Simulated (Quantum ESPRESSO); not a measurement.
# Bands of CdSe along high-symmetry lines

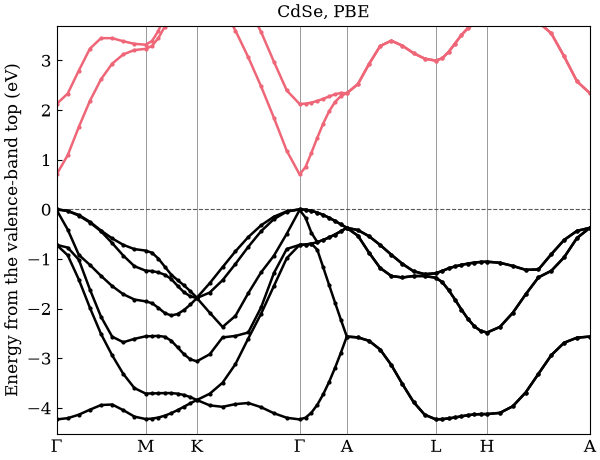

Cadmoselite (CdSe) in the hexagonal space group P6₃mc; a = 4.300 Å and c = 7.020 Å. These bands were computed with PBE in Quantum ESPRESSO (a plane-wave cutoff of 1415 eV). Dots are the computed points. Zero is the top of the valence band.

Both band edges lie at Γ on this path. The smallest gap on the path, 0.70 eV, is a vertical one to within 0.01 eV. The uppermost set of filled bands, six in number, spans 4.2 eV on these lines. Gaps from PBE tend to fall short of measured ones, often by a third or more. Spin–orbit coupling isn't included.

Wall times in the study that this comes from, which may hold more runs than are used here (Quantum ESPRESSO's pw.x, PBE, CdSe, 4 atoms, cutoff 104 Ry), all on 16 MPI ranks of Arm Neoverse V2, shared host:

| run | k-mesh | wall time |
| --- | --- | --- |
| SCF | 6×6×4 | 25 s |
| bands at fixed density | – | 15 s |

Each time is that of one step. Some steps read the files of earlier runs, which need not all be listed here.

[This study's Quantum ESPRESSO runs used version 7.5.]
